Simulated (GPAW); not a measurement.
Consider FeB (Cmcm).

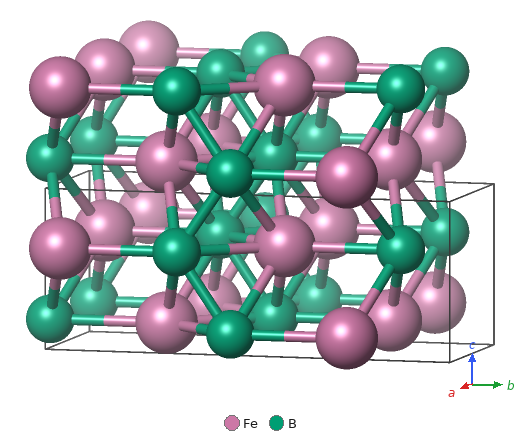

The structure (iron pink, boron teal). 2×1×2 conventional cells are drawn. Some periodic images of atoms are drawn too.

```cif
data_structure
_symmetry_space_group_name_H-M 'P 1'
_symmetry_Int_Tables_number 1
_cell_length_a 4.0606
_cell_length_b 4.0606
_cell_length_c 2.9208
_cell_angle_alpha 90.000
_cell_angle_beta 90.000
_cell_angle_gamma 138.082
_cell_volume 32.17
loop_
_atom_site_label
_atom_site_type_symbol
_atom_site_fract_x
_atom_site_fract_y
_atom_site_fract_z
_atom_site_occupancy
Fe1 Fe 0.14577 0.85423 0.25000 1
Fe2 Fe 0.85423 0.14577 0.75000 1
B3 B 0.43339 0.56661 0.25000 1
B4 B 0.56661 0.43339 0.75000 1
```

Absorber: atom 1, with 4 B at 2.15 Å, 2 B at 2.17 Å and 1 B at 2.18 Å (7-fold, site symmetry m2m). Method: GPAW, LDA, excited-electron core hole (neutral cell), 16-atom cell with 5.0 Å between holes, 5×5×4 k points, dipole transitions, Gaussian full width 1.25 eV up to 4 eV, rising linearly to 3.5 eV at 25 eV.

**Question.** What does the Fe K edge look like?

Main maxima up to 30 eV above the zero (height): 3.5 eV (0.35) and 18.7 eV (2.22). A K edge sees empty p states. The first eV above the zero hold little dipole weight, as the lowest empty bands are of d character; the main edge, of 4p character, rises through 0.6 near 8 eV above the zero. The total-energy difference is 7091.50 eV. The tabulated edge of the element is 7112 eV. The functional leaves an error in such absolute values: in the free atom LDA prices this hole 16.1 eV below PBE (computed apart), and PBE is itself good to a few eV.

The Fe K spectrum (energy from the lowest empty level; intensity scaled to a mean of 1 over the first 20 eV; polarised curves are means over the symmetry-equivalent atoms):

```csv
E (eV),isotropic,ε ∥ x,ε ∥ y,ε ∥ z
-2.0,0.00,0.00,0.00,0.00
-0.5,0.05,0.05,0.04,0.05
1.0,0.30,0.33,0.24,0.32
2.5,0.32,0.31,0.29,0.36
4.0,0.33,0.33,0.36,0.31
5.5,0.23,0.28,0.10,0.30
7.0,0.40,0.49,0.22,0.49
8.5,0.65,0.72,0.49,0.75
10.0,0.88,0.80,1.04,0.81
11.5,1.18,1.01,1.37,1.14
13.0,1.17,1.23,0.99,1.30
14.5,1.42,1.48,1.28,1.48
16.0,1.77,1.72,1.91,1.69
17.5,2.12,1.91,2.57,1.89
19.0,2.21,2.02,2.36,2.26
20.5,2.00,2.05,1.86,2.07
22.0,1.43,1.60,1.43,1.25
23.5,0.97,1.16,1.04,0.72
25.0,0.91,1.06,0.93,0.74
26.5,1.05,1.13,0.97,1.04
28.0,1.28,1.31,1.16,1.36
29.5,1.49,1.52,1.37,1.56
31.0,1.53,1.61,1.39,1.61
```

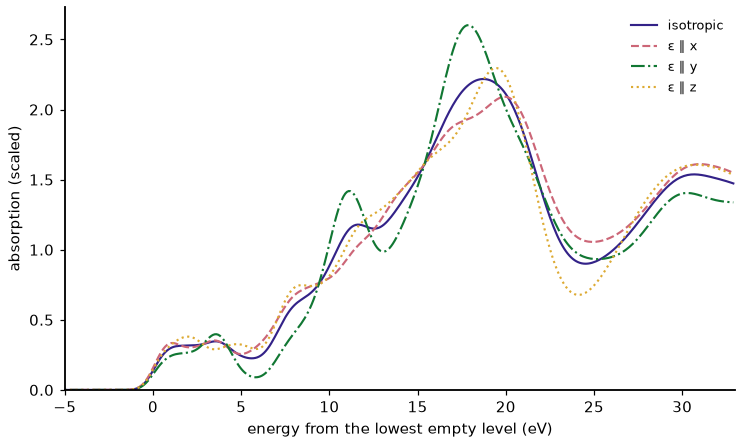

The Fe K edge.

The hole lies in one spin channel, while the script sums the empty states of both and takes the lower zero; where the two channels are split, this blurs and shifts the curve. Quadrupole 1s→3d transitions, which feed the pre-edge, are not in the dipole spectrum. The spins start ferromagnetically in a simple order, which needn't be the measured one; gap and edge can depend on it. The holes are only 5.0 Å apart, so the shape is probably not converged with cell size; no larger cell was run here. The mesh is coarse (0.30 Å⁻¹ between points), so small maxima may be mesh ripples. Lifetime broadening is put in by hand, and intensities beyond about 20 eV depend on it and on the partial waves. The structure is a computed Materials Project entry and may be a hypothetical form.

Measured cost of the runs behind these results (GPAW, LDA, spin-polarised, FeB, cutoff 430 eV), all on 4 MPI ranks of Intel Xeon Platinum 8375C at 2.90GHz (Ice Lake), shared host:

| run | atoms | k-mesh | spectrum's k-mesh | empty bands | core hole | wall time |
| --- | --- | --- | --- | --- | --- | --- |
| SCF | 4 | 9×9×8 | – | – | – | 36 s |
| core-level spectrum | 16 | 4×4×4 | 5×5×4 | 120 | XCH | 5.8 min |

[Banner, clock and machine lines of the logs are left out without a mark of their own.]

[Logs are printed without paths, hosts, clocks, repeated set-up lines and the standing remarks that a program may print on its own settings, such as how far it seeks lower states.]

[Hosts, paths, dates, database ids (printed as entryN), source tags and the programs' standing remarks are cut or masked in the printed files.]

[Lists of maxima count a maximum above −3 eV only where it reaches 4 % of the highest in the window and stands out from its surroundings by 2 % of it (1.5 % where it reaches 55 %); shoulders and weaker maxima are passed over, and of the rest the first, up to two pre-edge ones and the few strongest are named.]
